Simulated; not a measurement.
**C₂H₇PSi: single points with varied inputs**

Aim: run C₂H₇PSi under a spread of inputs, and see what each costs and gives.

Program: an electronic-structure code, Gaussian basis. Level of theory: the settings change from run to run. These are calculated values, not measurements.

## Step 1: The molecule

An earlier PBE0-D4 in a triple-zeta def2 set relaxation fixed the geometry.

11 atoms, charge 0, spin multiplicity 1.

Atoms are counted from 1 here; the program's logs count them from 0.

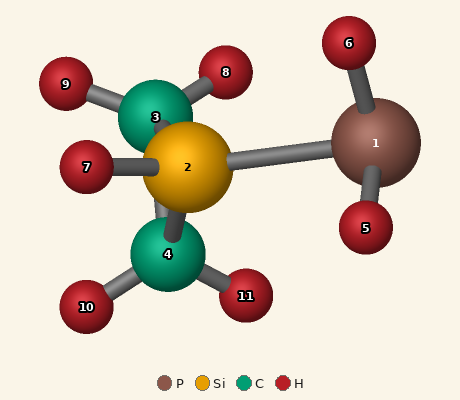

The geometry (phosphorus brown, silicon amber, carbon teal, hydrogen red); atoms are numbered from 1 in the order of the file.

Geometry (Å):

```
atom    x (Å)    y (Å)    z (Å)
  P1  -1.7995   1.1569  -0.7348
 Si2   0.2277   0.5758  -0.0083
  C3   0.3271  -0.9435   1.0475
  C4   0.7900  -1.1448  -0.4038
  H5  -1.3230   1.9786  -1.7915
  H6  -1.9460   2.2478   0.1636
  H7   1.2682   1.6130   0.1795
  H8  -0.5897  -1.4463   1.3367
  H9   1.0958  -0.9963   1.8115
 H10   1.8499  -1.3240  -0.5522
 H11   0.1648  -1.7744  -1.0280
```

## Step 2: B97M-V/x2c-TZVPPall

Set apart from the defaults: charge -1, multiplicity 2.

Input file in.yaml:

```yaml
crystal:
  periodic: [false, false, false]
  atoms:
    - {symbol: P, position_ang: [-1.799473, 1.156874, -0.734794]}
    - {symbol: Si, position_ang: [0.227675, 0.575807, -0.008317]}
    - {symbol: C, position_ang: [0.327068, -0.943495, 1.047526]}
    - {symbol: C, position_ang: [0.790044, -1.144768, -0.403774]}
    - {symbol: H, position_ang: [-1.322950, 1.978609, -1.791469]}
    - {symbol: H, position_ang: [-1.945980, 2.247838, 0.163648]}
    - {symbol: H, position_ang: [1.268220, 1.613042, 0.179532]}
    - {symbol: H, position_ang: [-0.589731, -1.446314, 1.336702]}
    - {symbol: H, position_ang: [1.095825, -0.996343, 1.811541]}
    - {symbol: H, position_ang: [1.849922, -1.323979, -0.552236]}
    - {symbol: H, position_ang: [0.164780, -1.774373, -1.027958]}
basis:
  gaussian: {orbitals: x2c-TZVPPall}
total_charge: -1
magnetization: {spin_polarized: true, initial_magnetization: 1}
hamiltonian: {xc: {name: B97M-V}}
output: {forces: true}
```

Started as:

```console
$ dft run in.yaml --threads 2 --pin off --events-out ev --progress --plain --max-ram 4352MiB
```

Log (excerpt; [...] marks lines left out):

```text
Functional definition: B97M-V
  name "B97M-V"
  cite "Mardirossian & Head-Gordon, J. Chem. Phys. 142, 074111 (2015) doi:10.1063/1.4907719"
  cite "Becke, J. Chem. Phys. 107, 8554 (1997) doi:10.1063/1.475007"
  cite "Vydrov & Van Voorhis, J. Chem. Phys. 133, 244103 (2010) doi:10.1063/1.3521275"
  # Of w^i u^j: cxij and so on, Table III.
[...]
  gx(w, u) = cx00 + cx01*u + cx02*u^2 + (cx10 + cx11*u)*w
  gss(w, u) = css00 + css02*u^2 + css10*w + (css32*w^3 + css42*w^4)*u^2
  gos(w, u) = cos00 + cos01*u + cos03*u^3 + cos10*w + cos32*w^3*u^2
[...]
      + integral(e_c_pw_mod_opposite_spin*gos(b97_w_opposite, b97_u_opposite)) + vv10(b, c)
1369 factors; their error is unknown
[...]
mean field -19388.55453435 eV, -712.5162371032 hartree, gradient 1.2e-5 eV, S^2 0.753763; 10 other end points of the search recorded, 0 dependent functions left out
[...]
reference -19388.55460317 eV, -712.5162396322 hartree; 25, 24 occupied and 219, 220 virtual orbitals, 1369 factors
Total energy: -19388.55460317 eV, -712.5162396322 hartree
Relativity: scalar
Atom 0 at    -1.799473     1.156874    -0.734794 Å, force     1.141038    -0.919468     0.492655 eV/Å
Atom 1 at     0.227675     0.575807    -0.008317 Å, force    -1.072555     0.008292    -0.351086 eV/Å
Atom 2 at     0.327068    -0.943495     1.047526 Å, force     0.154381    -0.165424     0.501400 eV/Å
Atom 3 at     0.790044    -1.144768    -0.403774 Å, force     0.399419    -0.273844    -0.263766 eV/Å
Atom 4 at    -1.322950     1.978609    -1.791469 Å, force    -0.382183     0.810076    -0.457116 eV/Å
Atom 5 at    -1.945980     2.247838     0.163648 Å, force    -0.512479     0.865101    -0.058174 eV/Å
Atom 6 at     1.268220     1.613042     0.179532 Å, force     0.106666     0.093265     0.023501 eV/Å
Atom 7 at    -0.589731    -1.446314     1.336702 Å, force    -0.036670     0.003327     0.110453 eV/Å
Atom 8 at     1.095825    -0.996343     1.811541 Å, force     0.044387    -0.179740     0.182216 eV/Å
Atom 9 at     1.849922    -1.323979    -0.552236 Å, force     0.124383    -0.215081    -0.072831 eV/Å
Atom 10 at     0.164780    -1.774373    -1.027958 Å, force     0.033614    -0.026504    -0.107252 eV/Å
Dipole moment:    -0.013053    -0.021317    -0.001193 e Å
```

Run time: 59 s. Hardware: 2 threads of Arm Neoverse V1, shared host; peak memory 0.67 GiB.

Largest force 1.546 eV/Å, ⟨S²⟩ 0.754.

## Step 3: PBE-QIDH/pcseg-2

Set apart from the defaults: charge -1, multiplicity 2, a grid of angular degree 23.

in.yaml, as its differences from that of step 2:

```diff
@@ -15,6 +15,6 @@
 basis:
-  gaussian: {orbitals: x2c-TZVPPall}
+  gaussian: {orbitals: pcseg-2, final_grid: {core_spheres: 8, valence_spheres: 7, degree: 23}}
 total_charge: -1
 magnetization: {spin_polarized: true, initial_magnetization: 1}
-hamiltonian: {xc: {name: B97M-V}}
+hamiltonian: {xc: {name: PBE-QIDH}}
 output: {forces: true}
```

Launched as before.

Log (excerpt; [...] marks lines left out):

```text
Functional definition: PBE-QIDH
  name "PBE-QIDH"
  cite "Brémond, Sancho-García, Pérez-Jiménez & Adamo, J. Chem. Phys. 141, 031101 (2014) doi:10.1063/1.4890314"
  cite "Perdew, Burke & Ernzerhof, Phys. Rev. Lett. 77, 3865 (1996) doi:10.1103/PhysRevLett.77.3865"
[...]
1334 factors; integrals over basis functions are off by at most 1.0e-3 eV
[...]
a density is far from that of the atoms, so the factors are made again for it
1381 factors; integrals over basis functions are off by at most 1.2e-3 eV
[...]
mean field -19332.07338860 eV, -710.4405932811 hartree, gradient 2.6e-6 eV, S^2 0.756564; 7 other end points of the search recorded, 0 dependent functions left out
12 core orbitals not correlated: weight in the atoms' cores, before any rotation towards them, 1.000 or more for the frozen orbitals, at most 0.000 for the correlated occupied ones
[...]
Atom 1 at     0.227675     0.575807    -0.008317 Å, force    -0.311496     0.195433    -0.133783 eV/Å
Atom 2 at     0.327068    -0.943495     1.047526 Å, force     0.010771    -0.267920     0.485059 eV/Å
Atom 3 at     0.790044    -1.144768    -0.403774 Å, force     0.264594    -0.378321    -0.306744 eV/Å
Atom 4 at    -1.322950     1.978609    -1.791469 Å, force    -0.485401     0.197642    -0.052965 eV/Å
Atom 5 at    -1.945980     2.247838     0.163648 Å, force    -0.414714     0.168341    -0.282140 eV/Å
Atom 6 at     1.268220     1.613042     0.179532 Å, force    -0.113531     0.023107    -0.037542 eV/Å
Atom 7 at    -0.589731    -1.446314     1.336702 Å, force    -0.004817    -0.011725     0.083796 eV/Å
Atom 8 at     1.095825    -0.996343     1.811541 Å, force    -0.014350    -0.056497     0.120883 eV/Å
Atom 9 at     1.849922    -1.323979    -0.552236 Å, force     0.052307    -0.085601    -0.088521 eV/Å
Atom 10 at     0.164780    -1.774373    -1.027958 Å, force     0.042682    -0.031648    -0.065016 eV/Å
Dipole moment:    -0.267926     0.143434    -0.104664 e Å
```

Wall time 86 s (2 threads of Arm Neoverse V1, shared host); peak memory 1.1 GiB.

Largest force 1.042 eV/Å, ⟨S²⟩ 0.757.

## Step 4: wPBEh/STO-3G

in.yaml, as its differences from that of step 3:

```diff
@@ -15,6 +15,3 @@
 basis:
-  gaussian: {orbitals: pcseg-2, final_grid: {core_spheres: 8, valence_spheres: 7, degree: 23}}
-total_charge: -1
-magnetization: {spin_polarized: true, initial_magnetization: 1}
-hamiltonian: {xc: {name: PBE-QIDH}}
-output: {forces: true}
+  gaussian: {orbitals: STO-3G}
+hamiltonian: {xc: {name: wPBEh}}
```

The command is unchanged.

Log (excerpt; [...] marks lines left out):

```text
Functional definition: wPBEh
  name "wPBEh"
  cite "Heyd, Scuseria & Ernzerhof, J. Chem. Phys. 118, 8207 (2003) doi:10.1063/1.1564060"
  cite "Krukau, Vydrov, Izmaylov & Scuseria, J. Chem. Phys. 125, 224106 (2006) doi:10.1063/1.2404663"
  cite "Heyd & Scuseria, J. Chem. Phys. 120, 7274 (2004) doi:10.1063/1.1668634"
  cite "Ernzerhof & Perdew, J. Chem. Phys. 109, 3313 (1998) doi:10.1063/1.476928"
  cite "Perdew, Burke & Ernzerhof, Phys. Rev. Lett. 77, 3865 (1996) doi:10.1103/PhysRevLett.77.3865"
  parent pbe
[...]
428 factors; integrals over basis functions are off by at most 4.7e-5 eV
75 factors; integrals over basis functions are off by at most 2.0e-7 eV
[...]
mean field -19123.63959734 eV, -702.7807927338 hartree, gradient 4.9e-5 eV, S^2 0.000000; 0 other end points of the search recorded, 0 dependent functions left out
reference -19123.63962122 eV, -702.7807936114 hartree; 24, 24 occupied and 11, 11 virtual orbitals, 428 factors
Total energy: -19123.63962122 eV, -702.7807936114 hartree
```

It took 0.8 s on 2 threads of Arm Neoverse V1, shared host.

## Step 5: rPW86-PBE/def2-TZVP

Options: multiplicity 3, atoms shaken by 0.08 Å, a grid of angular degree 11, the search for lower states set to light.

Input file in.yaml:

```yaml
crystal:
  periodic: [false, false, false]
  atoms:
    - {symbol: P, position_ang: [-1.811694, 1.293600, -0.679182]}
    - {symbol: Si, position_ang: [0.192064, 0.453980, -0.091109]}
    - {symbol: C, position_ang: [0.183263, -0.921532, 1.051616]}
    - {symbol: C, position_ang: [0.867850, -1.225739, -0.437509]}
    - {symbol: H, position_ang: [-1.370675, 2.057638, -1.941263]}
    - {symbol: H, position_ang: [-1.852979, 2.328402, 0.204167]}
    - {symbol: H, position_ang: [1.395047, 1.699256, 0.172547]}
    - {symbol: H, position_ang: [-0.711410, -1.404318, 1.258362]}
    - {symbol: H, position_ang: [1.092426, -1.017224, 1.804901]}
    - {symbol: H, position_ang: [1.858697, -1.309188, -0.373214]}
    - {symbol: H, position_ang: [0.222225, -1.722267, -0.895560]}
basis:
  gaussian: {orbitals: def2-TZVP, final_grid: {core_spheres: 5, valence_spheres: 4, degree: 11}}
magnetization: {spin_polarized: true, initial_magnetization: 2}
hamiltonian: {xc: {name: rPW86-PBE}}
scf: {lower_state_search: light}
output: {forces: true}
```

Launched as before.

Log (excerpt; [...] marks lines left out):

```text
Functional definition: rPW86-PBE
  name "rPW86-PBE"
  cite "Murray, Lee & Langreth, J. Chem. Theory Comput. 5, 2754 (2009) doi:10.1021/ct900365q"
  cite "Perdew, Burke & Ernzerhof, Phys. Rev. Lett. 77, 3865 (1996) doi:10.1103/PhysRevLett.77.3865"
  parent pbe
[...]
1190 factors; their error is unknown
[...]
mean field -19370.79337138 eV, -711.8635264027 hartree, gradient 7.1e-6 eV, S^2 2.008605; 10 other end points of the search recorded, 0 dependent functions left out
[...]
reference -19370.79350755 eV, -711.8635314069 hartree; 25, 23 occupied and 153, 155 virtual orbitals, 1190 factors
Total energy: -19370.79350755 eV, -711.8635314069 hartree
Atom 0 at    -1.811694     1.293600    -0.679182 Å, force    -0.397708    -0.230442    -1.302463 eV/Å
Atom 1 at     0.192064     0.453980    -0.091109 Å, force     1.725136     3.485081    -1.184858 eV/Å
Atom 2 at     0.183263    -0.921532     1.051616 Å, force     4.765638    -0.487334     0.592762 eV/Å
Atom 3 at     0.867850    -1.225739    -0.437509 Å, force     0.663974     3.533788     5.880668 eV/Å
Atom 4 at    -1.370675     2.057638    -1.941263 Å, force    -0.236112    -0.240830     0.868078 eV/Å
Atom 5 at    -1.852979     2.328402     0.204167 Å, force    -0.712547     1.204062     0.719838 eV/Å
Atom 6 at     1.395047     1.699256     0.172547 Å, force    -0.986345    -1.069663    -0.056559 eV/Å
Atom 7 at    -0.711410    -1.404318     1.258362 Å, force    -1.610888    -1.065024     0.487458 eV/Å
Atom 8 at     1.092426    -1.017224     1.804901 Å, force    -2.245974     0.429670    -1.061633 eV/Å
Atom 9 at     1.858697    -1.309188    -0.373214 Å, force     3.767944    -1.011297    -0.249407 eV/Å
Atom 10 at     0.222225    -1.722267    -0.895560 Å, force    -4.733118    -4.548012    -4.693883 eV/Å
Dipole moment:    -0.028535    -0.188861     0.085333 e Å
```

Wall time 25 s (2 threads of Arm Neoverse V1, shared host).

Largest force 8.070 eV/Å, dipole 1.00 D, ⟨S²⟩ 2.009.

[end of part 1 of 2]
